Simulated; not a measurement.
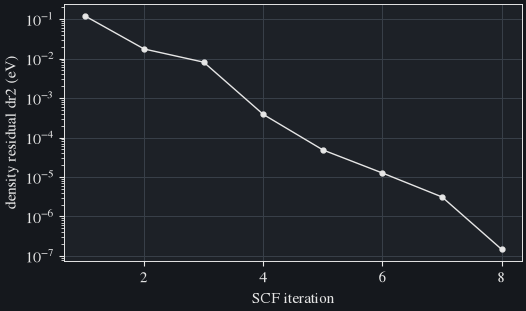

The plot shows the SCF iterations of a calculation: density residual dr2. The starting density is a sum of atomic densities corrected by a trained network.

Program: an electronic-structure code.

```
crystal:
  lattice:
    - [-3.8389812626, 0.0, 0.0]
    - [0.0, -3.8389812626, 0.0]
    - [1.9194906313, 1.9194906313, 14.1467604783]
  atoms:
    - { symbol: Li, position: [0.0, 0.0, 0.0] }
    - { symbol: Li, position: [0.3333333333, 0.3333333333, 0.6666666667] }
    - { symbol: Li, position: [0.6666666667, 0.6666666667, 0.3333333333] }
    - { symbol: Cu, position: [0.75, 0.25, 0.5] }
    - { symbol: Cu, position: [0.0833333333, 0.5833333333, 0.1666666667] }
    - { symbol: Cu, position: [0.4166666667, 0.9166666667, 0.8333333333] }
    - { symbol: Cu, position: [0.25, 0.75, 0.5] }
    - { symbol: Cu, position: [0.5833333333, 0.0833333333, 0.1666666667] }
    - { symbol: Cu, position: [0.9166666667, 0.4166666667, 0.8333333333] }
    - { symbol: P, position: [0.128798618, 0.128798618, 0.257597236] }
    - { symbol: P, position: [0.4621319513, 0.4621319513, 0.9242639027] }
    - { symbol: P, position: [0.7954652847, 0.7954652847, 0.5909305694] }
    - { symbol: P, position: [0.2045347153, 0.2045347153, 0.4090694306] }
    - { symbol: P, position: [0.5378680487, 0.5378680487, 0.0757360973] }
    - { symbol: P, position: [0.871201382, 0.871201382, 0.742402764] }
basis:
  ecutwfc: 420
kpoints:
  mp_grid: { grid: [12, 12, 4] }
hamiltonian:
  xc: pbesol
scf:
  occupations: { method: gaussian, width: 0.15 }
output:
  forces: true
  stress: true
  eigenvalues: true
  write_density: true
  write_potential: true
  elf: true
  volumetric_format: npy
```

Run as:
```bash
dft run input.yaml --threads 2 --pin off --max-ram 5120MiB --backend cpu --events-out ev --progress --plain --runs-dir out
```

How did this run end?

It did not finish: the time limit cut it off after 8 iterations. The residual is still falling at the last step (down to 1.5 × 10⁻⁷).

The PBEsol single point behind this (15 atoms in its input) was stopped at its time limit after 78 s of wall time on 2 threads of Intel Xeon at 2.8 GHz (Skylake/Cascade Lake), with a peak memory of 2.1 GiB. The host was shared, so the time is rough. The program was a development build.
